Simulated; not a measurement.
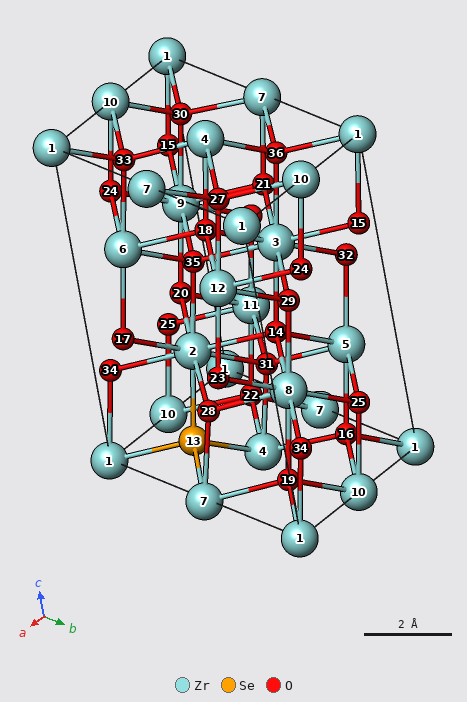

The input geometry (ball-and-stick view of the cell of the calculation, seen slightly off an axis; atoms are numbered from 1 in the order of the input).

## Zr$_{12}$SeO$_{23}$: geometry relaxation (part 1 of 2)

Zr$_{12}$SeO$_{23}$ (defect cell, 36 atoms in the cell), computed with DFT PBE, scalar-relativistic, plane waves, PAW, spin-polarised.

The structure derives from an entry of the Crystallography Open Database. Figures and captions count atoms from 1; the log counts them from 0 in places.

### Output
```
settings of this run that can trade accuracy for cost: output.eigenvalues: false. Do not mix this run's numbers with those of runs without the same settings; the input reference describes each key
Engine: dft, aarch64-unknown-linux-gnu
Pseudopotentials: kind: paw
Pseudopotential: Zr, paw, valence charge 12, recommended cutoff 420 eV (normal), Zr.paw
Pseudopotential: Se, paw, valence charge 16, recommended cutoff 420 eV (normal), Se.paw
Pseudopotential: O, paw, valence charge 6, recommended cutoff 420 eV (normal), O.paw
Functional definition: PBE
  parameter kappa = 0.804
  parameter beta = 0.06672455060314922
  exchange = pbe_x(kappa = kappa, mu = beta*pi^2/3)
  correlation = pbe_c(beta = beta)
Crystal: 36 atoms, lattice volume = 390.972 Å³
Basis set: ecut = 420 eV, 7567 PW (Γ), exchange–correlation on 96×96×128 points (8 copies of the dense FFT grid, shifted against one another)
Bands: 187, of which v1, the nominal top of the filled ones, is band 149 counted from 1 (148 counted from 0)
Symmetry: 1 space group operations
Space group: P1 (ITA 1), of the structure as read, at distance tolerance 7.3e-5 Å
Magnetic group: BNS 1.1 (UNI 1), of the structure as read, at distance tolerance 7.3e-5 Å
k-points: 8
Non-local potential: Zr, projectors of the file, l = 0: 3, l = 1: 2, l = 2: 2, l = 3: 2
Non-local potential: Se, projectors of the file, l = 0: 2, l = 1: 2, l = 2: 3, l = 3: 1
Non-local potential: O, projectors of the file, l = 0: 2, l = 1: 2, l = 2: 1
PAW form: soft (Blöchl's): semilocal exchange-correlation on the pseudo side does not see the compensation charge
PAW one-centre angular grid: Zr, 590 points (default); XC on 64 Gauss nodes
PAW one-centre angular grid: Se, 590 points (default); XC on 64 Gauss nodes
PAW one-centre angular grid: O, 110 points (default); XC on 64 Gauss nodes
Initial density: superposition of atomic densities (chi_scale 0.1, normalization cell, long waves kept (reshape's long-wave potential 0.14 eV rms))
Starting moments: Σ|m| = 2.5 μB on 5 of 36 sites
Initial wavefunctions: pseudopotential atomic-orbital guess
Functional: x = pbe(κ = 0.804, μ = 0.2195149727645171), c = pbe(β = 0.06672455060314922)
SCF iter   1: F=—  HF=-68773.671014 eV  |F-HF|=—  |Δ(HF+E_count)|=         —  Δρ=3.20e-2 (↑2.88e-2 ↓3.20e-2)  dr2=1.39e1  dr2_m=1.63e-1  M=0.000 μB ∫|m|=0.639 μB  β_m=0.30  ethr=3.10e-3  ⟨swp⟩=5.9  Hψ=10119  notcnv=0  defer=84
Mixer restart at iter 1: flushing history
preconditioner: auto → Resta (q_TF=auto, 2.608 Å⁻¹)  ε∞=4.3  [insulator: Δε(μ)=1.889 eV  Ē_g=16.862 eV  σ=0.050 eV  W_gap=1.00  n_scr=108 (ndim 8)  ℏωp=30.5 eV  f_vac=0.000  D(μ)=0.00/eV (n_scr^D=0)  ε∞_Penn≈4.3]
spin=Collinear: Resta preconditioning applied to the charge; magnetization (m = ρ↑ − ρ↓) channel mixes plain (no charge-response kernel on spin).
SCF iter   2: F=—  HF=-68774.375254 eV  |F-HF|=—  |Δ(HF+E_count)|=   7.04e-1  Δρ=2.23e-2 (↑2.01e-2 ↓2.23e-2)  dr2=6.18e0  dr2_m=8.48e-2  M=0.000 μB ∫|m|=0.506 μB  β_m=0.54  ethr=3.10e-3  ⟨swp⟩=2.0  Hψ=3578  notcnv=0  defer=440
SCF iter   3: F=—  HF=-68776.869762 eV  |F-HF|=—  |Δ(HF+E_count)|=    2.49e0  Δρ=7.67e-3 (↑7.51e-3 ↓7.67e-3)  dr2=1.05e0  dr2_m=6.99e-3  M=0.000 μB ∫|m|=0.193 μB  β_m=0.61  ethr=2.07e-3  ⟨swp⟩=2.4  Hψ=4636  notcnv=0  defer=486
SCF iter   4: F=—  HF=-68777.066828 eV  |F-HF|=—  |Δ(HF+E_count)|=   1.97e-1  Δρ=2.08e-3 (↑2.05e-3 ↓2.08e-3)  dr2=6.23e-2  dr2_m=9.63e-4  M=0.000 μB ∫|m|=0.036 μB  β_m=0.80  ethr=3.53e-4  ⟨swp⟩=2.2  Hψ=4732  notcnv=0  defer=508
SCF iter   5: F=—  HF=-68777.136415 eV  |F-HF|=—  |Δ(HF+E_count)|=         —  Δρ=9.53e-4 (↑9.10e-4 ↓9.53e-4)  dr2=1.22e-2  dr2_m=1.85e-5  M=0.000 μB ∫|m|=0.006 μB  β_m=0.80  ethr=2.09e-5  ⟨swp⟩=2.0  Hψ=4975  notcnv=0  defer=508
Mixer restart at iter 5: flushing history
SCF iter   6: F=—  HF=-68777.142008 eV  |F-HF|=—  |Δ(HF+E_count)|=   5.59e-3  Δρ=8.07e-4 (↑8.07e-4 ↓7.89e-4)  dr2=8.76e-3  dr2_m=1.96e-6  M=0.000 μB ∫|m|=0.003 μB  β_m=0.67  ethr=4.11e-6  ⟨swp⟩=2.0  Hψ=5184  notcnv=0  defer=508
SCF iter   7: F=—  HF=-68777.140904 eV  |F-HF|=—  |Δ(HF+E_count)|=   1.10e-3  Δρ=2.31e-4 (↑2.27e-4 ↓2.31e-4)  dr2=9.75e-4  dr2_m=1.28e-6  M=0.000 μB ∫|m|=0.002 μB  β_m=0.83  ethr=2.94e-6  ⟨swp⟩=2.0  Hψ=4492  notcnv=0  defer=508
SCF iter   8: F=—  HF=-68777.142333 eV  |F-HF|=—  |Δ(HF+E_count)|=   1.43e-3  Δρ=8.08e-5 (↑8.04e-5 ↓8.08e-5)  dr2=9.99e-5  dr2_m=4.15e-9  M=0.000 μB ∫|m|=0.000 μB  β_m=0.71  ethr=3.27e-7  ⟨swp⟩=2.0  Hψ=5184  notcnv=0  defer=508
SCF iter   9: F=-68777.142358 eV  HF=-68777.142361 eV  |F-HF|=2.66e-6  |Δ(HF+E_count)|=   2.74e-5  Δρ=2.78e-5 (↑2.64e-5 ↓2.78e-5)  dr2=1.12e-5  dr2_m=3.98e-8  M=0.000 μB ∫|m|=0.000 μB  ethr=2.10e-8  ⟨swp⟩=2.0  Hψ=10306  notcnv=0
WARN: the starting moments were not kept: the SCF closed with an absolute magnetisation of 2.6e-4 μB, where they sum to 2.5 μB in size (5 sites). That is at most 0.1 of that sum. Measured as dr2_m measures the in/out step, that magnetisation stands 1.8e-9 eV from none, at or under the dr2_threshold of 6.3e-5 eV: it is no larger than a step whose dr2_m would equal this threshold. The system may hold no moment; this SCF shows only that its start led to no more than that. To try another start: raise the starting moments (crystal.atoms[].spin, magnetization.per_species, magnetization.initial_magnetization, or on a non-collinear deck that types none of these the spinor_matrix: blocks that start its atoms; where the total moment is fixed, keep their sum and leave initial_magnetization as it is; typed ones take the place of any that the run laid by itself, positive ones on a crystal's lanthanoids without a Hubbard term where scf.initial_density.shell_occupations: [] is typed) or, if the notice of its spin-set hold's release reads "site moments contracting" or "site moments show no strong build", lengthen the hold (scf.mixing.spin_hold: { on: { confirm: 4 } }). Each may lead to a state that holds a moment. A second SCF, from the converged charge density, with the starting moments and any scf.initial_density.shell_occupations laid on it anew, would have followed, and was not run: the deck does not ask for one (magnetization.retry_lost_moments is false, the default). To let it run, set magnetization.retry_lost_moments: true and run the deck again, where that key's refused combinations let it; where memory then withholds it, that run's warning says so.
SCF 1 converged in 9 iterations: F = -68777.142358 eV  dr2 = 1.12e-5
  greatest PAW one-centre occupation: 1.000 electrons in one spin orbital (limit 2), on the Se atom at site 12 (counted from 0), in its partial waves of l = 2
relax step   1: F+E_penalty+E_count = -68777.14235797 eV  Δ(F+E_penalty+E_count) = +0.000e0 eV  max|allowed force component| = 5.038e0 eV/Å  Δτ_max = 0.0000 Å  (9 SCF iters, dr2 threshold 6.25e-5 eV, accepted)
Initial density: handed on by an earlier stage of this run
Starting moments: Σ|m| = 2.5 μB on 5 of 36 sites; this step starts from the density that it was given
Initial wavefunctions: those handed on with the density
iter 1 solved again at ethr=2.14e-4 eV; its pass at ethr=3.10e-3 eV (dr2=6.37e-1 eV) is discarded
SCF iter   1: F=—  HF=-68779.640389 eV  |F-HF|=—  |Δ(HF+E_count)|=         —  Δρ=8.60e-3 (↑6.63e-3 ↓8.60e-3)  dr2=6.54e-1  dr2_m=1.94e-2  M=0.000 μB ∫|m|=0.073 μB  β_m=0.30  ethr=2.14e-4  ⟨swp⟩=1.0  Hψ=11156  notcnv=0  defer=434
preconditioner: auto → Resta (q_TF=auto, 2.608 Å⁻¹)  ε∞=4.3  [insulator: Δε(μ)=2.399 eV  Ē_g=16.734 eV  σ=0.050 eV  W_gap=1.00  n_scr=108 (ndim 8)  ℏωp=30.5 eV  f_vac=0.020  D(μ)=0.00/eV (n_scr^D=0)  ε∞_Penn≈4.3]
spin=Collinear: Resta preconditioning applied to the charge; magnetization (m = ρ↑ − ρ↓) channel mixes plain (no charge-response kernel on spin).
SCF iter   2: F=—  HF=-68779.695570 eV  |F-HF|=—  |Δ(HF+E_count)|=   5.52e-2  Δρ=5.55e-3 (↑4.09e-3 ↓5.55e-3)  dr2=2.16e-1  dr2_m=1.04e-2  M=0.000 μB ∫|m|=0.055 μB  β_m=0.48  ethr=2.14e-4  ⟨swp⟩=2.0  Hψ=4640  notcnv=0  defer=491
SCF iter   3: F=—  HF=-68779.779837 eV  |F-HF|=—  |Δ(HF+E_count)|=   8.43e-2  Δρ=1.77e-3 (↑1.41e-3 ↓1.77e-3)  dr2=2.06e-2  dr2_m=1.34e-3  M=0.000 μB ∫|m|=0.022 μB  β_m=0.55  ethr=7.24e-5  ⟨swp⟩=2.1  Hψ=4736  notcnv=0  defer=498
SCF iter   4: F=—  HF=-68779.788992 eV  |F-HF|=—  |Δ(HF+E_count)|=   9.16e-3  Δρ=3.45e-4 (↑3.45e-4 ↓3.37e-4)  dr2=1.61e-3  dr2_m=3.78e-5  M=0.000 μB ∫|m|=0.005 μB  β_m=0.67  ethr=6.91e-6  ⟨swp⟩=2.0  Hψ=4659  notcnv=0  defer=498
SCF iter   5: F=—  HF=-68779.789364 eV  |F-HF|=—  |Δ(HF+E_count)|=   3.71e-4  Δρ=1.79e-4 (↑1.79e-4 ↓1.76e-4)  dr2=4.30e-4  dr2_m=5.82e-7  M=0.000 μB ∫|m|=0.001 μB  β_m=0.63  ethr=5.40e-7  ⟨swp⟩=2.0  Hψ=5104  notcnv=0  defer=498
iter 6 did not close the SCF: its close was put off for a magnetic moment that had not settled (scf_convergence_deferred on its scf_iter line)
SCF iter   6: F=-68779.789420 eV  HF=-68779.789412 eV  |F-HF|=8.11e-6  |Δ(HF+E_count)|=   4.86e-5  Δρ=5.42e-5 (↑5.42e-5 ↓5.25e-5)  dr2=4.38e-5  dr2_m=4.10e-7  M=0.000 μB ∫|m|=0.000 μB  β_m=0.77  ethr=3.36e-8  ⟨swp⟩=2.0  Hψ=8948  notcnv=0
SCF iter   7: F=-68779.789430 eV  HF=-68779.789435 eV  |F-HF|=5.09e-6  |Δ(HF+E_count)|=   2.32e-5  Δρ=2.74e-5 (↑2.74e-5 ↓2.71e-5)  dr2=1.00e-5  dr2_m=1.83e-8  M=0.000 μB ∫|m|=0.000 μB  ethr=1.47e-8  ⟨swp⟩=1.0  Hψ=8240  notcnv=0
the starting moments were not kept: the SCF closed with an absolute magnetisation of 1.0e-4 μB, where they sum to 2.5 μB in size (5 sites). That is at most 0.1 of that sum. Measured as dr2_m measures the in/out step, that magnetisation stands 5.3e-10 eV from none, at or under the dr2_threshold of 1.0e-4 eV: it is no larger than a step whose dr2_m would equal this threshold.
SCF 2 converged in 7 iterations: F = -68779.789430 eV  dr2 = 1.00e-5
relax step   2: F+E_penalty+E_count = -68779.78943028 eV  Δ(F+E_penalty+E_count) = -2.647e0 eV  max|allowed force component| = 1.362e0 eV/Å  Δτ_max = 0.1948 Å  (7 SCF iters, dr2 threshold 1.00e-4 eV, accepted)
[... from here on the SCF iterations and repeated set-up lines of each step are left out, up to the last step ...]
SCF 3 converged in 6 iterations: F = -68780.710934 eV  dr2 = 8.21e-5
relax step   3: F+E_penalty+E_count = -68780.71093405 eV  Δ(F+E_penalty+E_count) = -9.215e-1 eV  max|allowed force component| = 6.430e-1 eV/Å  Δτ_max = 0.2000 Å  (6 SCF iters, dr2 threshold 1.00e-4 eV, accepted)
SCF 4 converged in 8 iterations: F = -68781.059551 eV  dr2 = 3.69e-6
relax step   4: F+E_penalty+E_count = -68781.05955096 eV  Δ(F+E_penalty+E_count) = -3.486e-1 eV  max|allowed force component| = 6.378e-1 eV/Å  Δτ_max = 0.2000 Å  (8 SCF iters, dr2 threshold 3.02e-5 eV, accepted)
SCF 5 converged in 7 iterations: F = -68780.617527 eV  dr2 = 2.44e-5
relax step   5: F+E_penalty+E_count = -68780.61752674 eV  Δ(F+E_penalty+E_count) = +4.420e-1 eV  max|allowed force component| = 1.617e0 eV/Å  Δτ_max = 0.1950 Å  (7 SCF iters, dr2 threshold 9.07e-5 eV, rejected (line search))
SCF 6 converged in 11 iterations: F = -68781.212142 eV  dr2 = 2.35e-8
relax step   6: F+E_penalty+E_count = -68781.21214216 eV  Δ(F+E_penalty+E_count) = -1.526e-1 eV  max|allowed force component| = 4.898e-1 eV/Å  Δτ_max = 0.0975 Å  (11 SCF iters, accepted)
SCF 7 converged in 6 iterations: F = -68781.321628 eV  dr2 = 1.61e-5
relax step   7: F+E_penalty+E_count = -68781.32162811 eV  Δ(F+E_penalty+E_count) = -1.095e-1 eV  max|allowed force component| = 2.979e-1 eV/Å  Δτ_max = 0.1000 Å  (6 SCF iters, dr2 threshold 1.00e-4 eV, accepted)
SCF 8 converged in 7 iterations: F = -68781.374789 eV  dr2 = 6.18e-6
relax step   8: F+E_penalty+E_count = -68781.37478911 eV  Δ(F+E_penalty+E_count) = -5.316e-2 eV  max|allowed force component| = 1.338e-1 eV/Å  Δτ_max = 0.1500 Å  (7 SCF iters, dr2 threshold 3.28e-5 eV, accepted)
SCF 9 converged in 9 iterations: F = -68781.381834 eV  dr2 = 6.30e-7
relax step   9: F+E_penalty+E_count = -68781.38183408 eV  Δ(F+E_penalty+E_count) = -7.045e-3 eV  max|allowed force component| = 2.171e-1 eV/Å  Δτ_max = 0.2000 Å  (9 SCF iters, dr2 threshold 3.61e-6 eV, accepted)
SCF 10 converged in 6 iterations: F = -68781.395285 eV  dr2 = 7.39e-6
relax step  10: F+E_penalty+E_count = -68781.39528470 eV  Δ(F+E_penalty+E_count) = -1.345e-2 eV  max|allowed force component| = 1.594e-1 eV/Å  Δτ_max = 0.0558 Å  (6 SCF iters, dr2 threshold 9.51e-6 eV, accepted)
SCF 11 converged in 6 iterations: F = -68781.413744 eV  dr2 = 1.05e-5
relax step  11: F+E_penalty+E_count = -68781.41374386 eV  Δ(F+E_penalty+E_count) = -1.846e-2 eV  max|allowed force component| = 7.256e-2 eV/Å  Δτ_max = 0.0871 Å  (6 SCF iters, dr2 threshold 1.37e-5 eV, accepted)
SCF 12 converged in 9 iterations: F = -68781.391964 eV  dr2 = 3.86e-8
relax step  12: F+E_penalty+E_count = -68781.39196416 eV  Δ(F+E_penalty+E_count) = +2.178e-2 eV  max|allowed force component| = 2.698e-1 eV/Å  Δτ_max = 0.0990 Å  (9 SCF iters, rejected (line search))
SCF iter   1: F=—  HF=-68781.423087 eV  |F-HF|=—  |Δ(HF+E_count)|=         —  Δρ=2.34e-3 (↑2.34e-3 ↓2.31e-3)  dr2=4.91e-2  dr2_m=2.43e-3  M=0.000 μB ∫|m|=0.013 μB  β_m=0.65  ethr=1.58e-4  ⟨swp⟩=4.0  Hψ=5682  notcnv=0  defer=516
preconditioner: auto → Resta (q_TF=auto, 2.608 Å⁻¹)  ε∞=4.2  [insulator: Δε(μ)=3.077 eV  Ē_g=16.932 eV  σ=0.050 eV  W_gap=1.00  n_scr=108 (ndim 8)  ℏωp=30.5 eV  f_vac=0.015  D(μ)=0.00/eV (n_scr^D=0)  ε∞_Penn≈4.2]
spin=Collinear: Resta preconditioning applied to the charge; magnetization (m = ρ↑ − ρ↓) channel mixes plain (no charge-response kernel on spin).
SCF iter   2: F=—  HF=-68781.417590 eV  |F-HF|=—  |Δ(HF+E_count)|=   5.50e-3  Δρ=1.01e-3 (↑1.01e-3 ↓1.00e-3)  dr2=9.35e-3  dr2_m=3.64e-4  M=0.000 μB ∫|m|=0.006 μB  β_m=0.63  ethr=1.65e-5  ⟨swp⟩=2.1  Hψ=4462  notcnv=0  defer=510
SCF iter   3: F=—  HF=-68781.417373 eV  |F-HF|=—  |Δ(HF+E_count)|=   2.17e-4  Δρ=4.67e-4 (↑4.67e-4 ↓4.67e-4)  dr2=2.71e-3  dr2_m=1.34e-5  M=0.000 μB ∫|m|=0.002 μB  β_m=0.58  ethr=3.14e-6  ⟨swp⟩=2.0  Hψ=4489  notcnv=0  defer=510
SCF iter   4: F=—  HF=-68781.417010 eV  |F-HF|=—  |Δ(HF+E_count)|=   3.63e-4  Δρ=1.15e-4 (↑1.15e-4 ↓1.08e-4)  dr2=1.38e-4  dr2_m=1.10e-6  M=0.000 μB ∫|m|=0.000 μB  β_m=0.74  ethr=9.11e-7  ⟨swp⟩=2.0  Hψ=4338  notcnv=0  defer=510
SCF iter   5: F=—  HF=-68781.417046 eV  |F-HF|=—  |Δ(HF+E_count)|=   3.58e-5  Δρ=3.92e-5 (↑3.92e-5 ↓3.86e-5)  dr2=1.92e-5  dr2_m=8.99e-8  M=0.000 μB ∫|m|=0.000 μB  β_m=0.69  ethr=4.64e-8  ⟨swp⟩=2.0  Hψ=4358  notcnv=0  defer=510
SCF iter   6: F=—  HF=-68781.417046 eV  |F-HF|=—  |Δ(HF+E_count)|=   9.19e-8  Δρ=1.49e-5 (↑1.48e-5 ↓1.49e-5)  dr2=2.75e-6  dr2_m=2.62e-8  M=0.000 μB ∫|m|=0.000 μB  β_m=0.76  ethr=6.46e-9  ⟨swp⟩=2.0  Hψ=4506  notcnv=0  defer=510
SCF iter   7: F=—  HF=-68781.417048 eV  |F-HF|=—  |Δ(HF+E_count)|=   1.87e-6  Δρ=4.52e-6 (↑4.52e-6 ↓4.48e-6)  dr2=3.24e-7  dr2_m=1.32e-9  M=0.000 μB ∫|m|=0.000 μB  β_m=0.84  ethr=9.21e-10  ⟨swp⟩=2.0  Hψ=4312  notcnv=0  defer=510
SCF iter   8: F=—  HF=-68781.417048 eV  |F-HF|=—  |Δ(HF+E_count)|=   2.14e-7  Δρ=2.92e-6 (↑2.92e-6 ↓2.92e-6)  dr2=1.18e-7  dr2_m=1.44e-11  M=0.000 μB ∫|m|=0.000 μB  β_m=0.73  ethr=1.09e-10  ⟨swp⟩=2.0  Hψ=5184  notcnv=0  defer=510
SCF iter   9: F=-68781.417048 eV  HF=-68781.417048 eV  |F-HF|=1.03e-8  |Δ(HF+E_count)|=   1.06e-8  Δρ=7.96e-7 (↑7.95e-7 ↓7.96e-7)  dr2=1.79e-8  dr2_m=3.84e-12  M=0.000 μB ∫|m|=0.000 μB  ethr=3.36e-11  ⟨swp⟩=3.0  Hψ=7632  notcnv=0
the starting moments were not kept: the SCF closed with an absolute magnetisation of 2.0e-6 μB, where they sum to 2.5 μB in size (5 sites). That is at most 0.1 of that sum. Measured as dr2_m measures the in/out step, that magnetisation stands 1.0e-13 eV from none, at or under the dr2_threshold of 1.0e-7 eV: it is no larger than a step whose dr2_m would equal this threshold.
SCF 13 converged in 9 iterations: F = -68781.417048 eV  dr2 = 1.79e-8
relax step  13: F+E_penalty+E_count = -68781.41704783 eV  Δ(F+E_penalty+E_count) = -3.304e-3 eV  max|allowed force component| = 2.561e-2 eV/Å  Δτ_max = 0.0495 Å  (9 SCF iters, accepted)
```

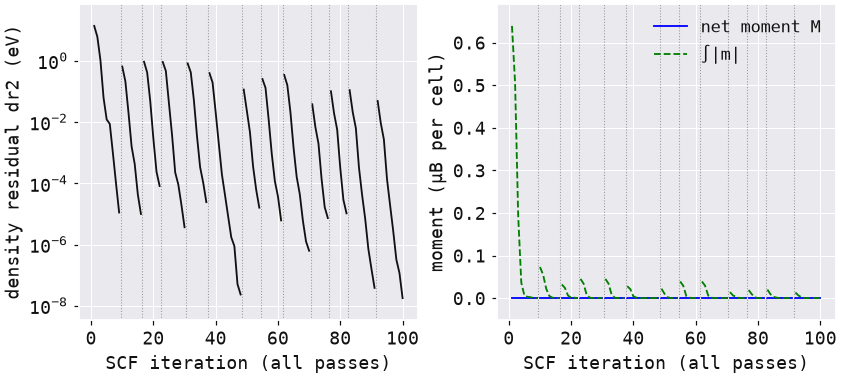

Convergence of the self-consistent field: density residual dr2 and magnetic moment against the SCF iteration. The dotted lines part the SCF passes of the relaxation: geometry steps, rejected trials and re-solves on a re-selected basis. The 13 passes take 6 to 11 iterations each, 100 in all. The net moment stays at 0.0 μB per cell, and ∫|m| falls to zero.

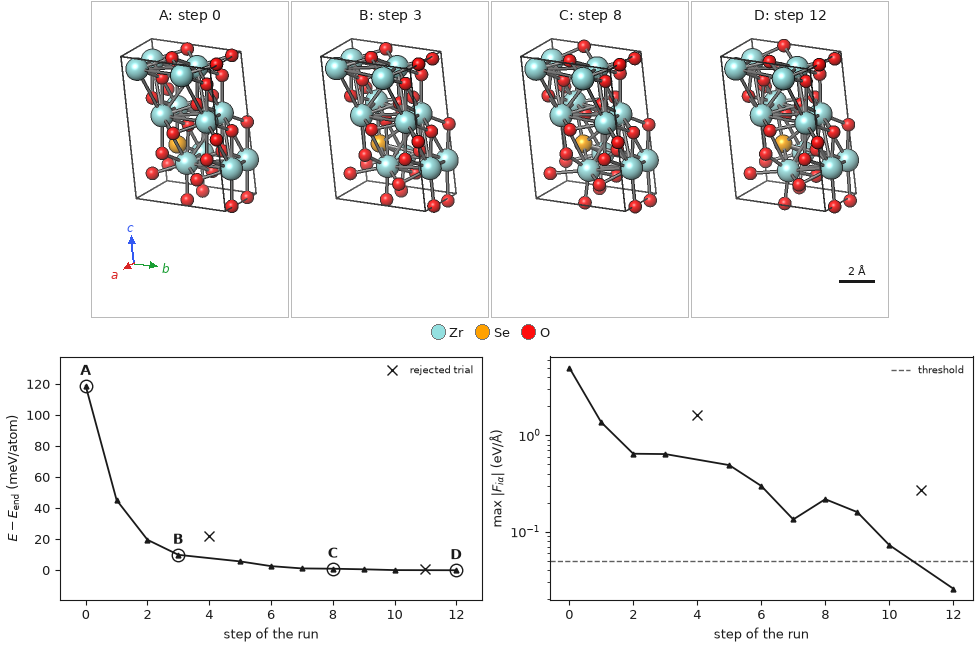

Frames of the relaxation (ball-and-stick view of the cell of the calculation (origin shifted), seen slightly off an axis) above the curves, on which the letters mark them (the first geometry is step 0 here and step 1 in the log).

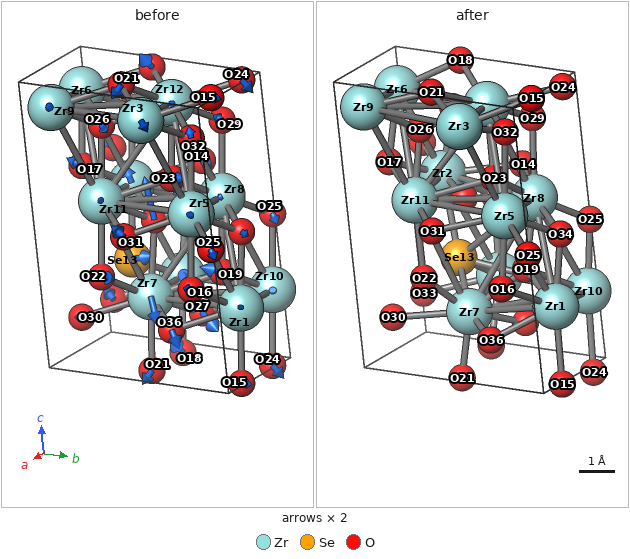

Before (left) and after (right) the relaxation, at one scale (ball-and-stick view of the cell of the calculation (origin shifted), seen slightly off an axis). The blue arrows give the displacements, magnified 2 times. After 12 geometry steps the energy has fallen by 119 meV per atom. The largest force component goes from 5 to 0.026 eV/Å. The line search rejected the trial steps at points 4, 11 (counted from 0) and went back. The atom that moves furthest is O28 (0.65 Å). By element the largest moves are O 0.65 Å, Zr 0.46 Å, Se 0.40 Å. The cell doesn't change. Among the contacts that change: Zr7–O28 2.228 → 3.272 Å, Zr4–O27 2.247 → 2.933 Å, Zr3–O18 2.195 → 2.685 Å, Zr8–Se13 4.208 → 3.768 Å. Bonds break: Zr7–O28 (2.23 → 3.27 Å). Among the angles that change: Zr7–O19–Zr8 110.7° → 133.2°, Zr7–O22–Zr11 111.2° → 129.3°, Zr2–Se13–Zr7 111.2° → 129.1°. (Atoms are counted from 1 in the order of the input.)

Timing: the run behind this (36 atoms in its input) needed 4.5 min of wall time on 4 threads of Arm Neoverse V2, with a peak memory of 2.3 GiB. Launch command: `dft run input.yaml --threads 4 --pin off --max-ram 10240MiB --backend cpu --events-out ev --progress --plain --runs-dir out`. The host was shared with other jobs. The program was a development build.
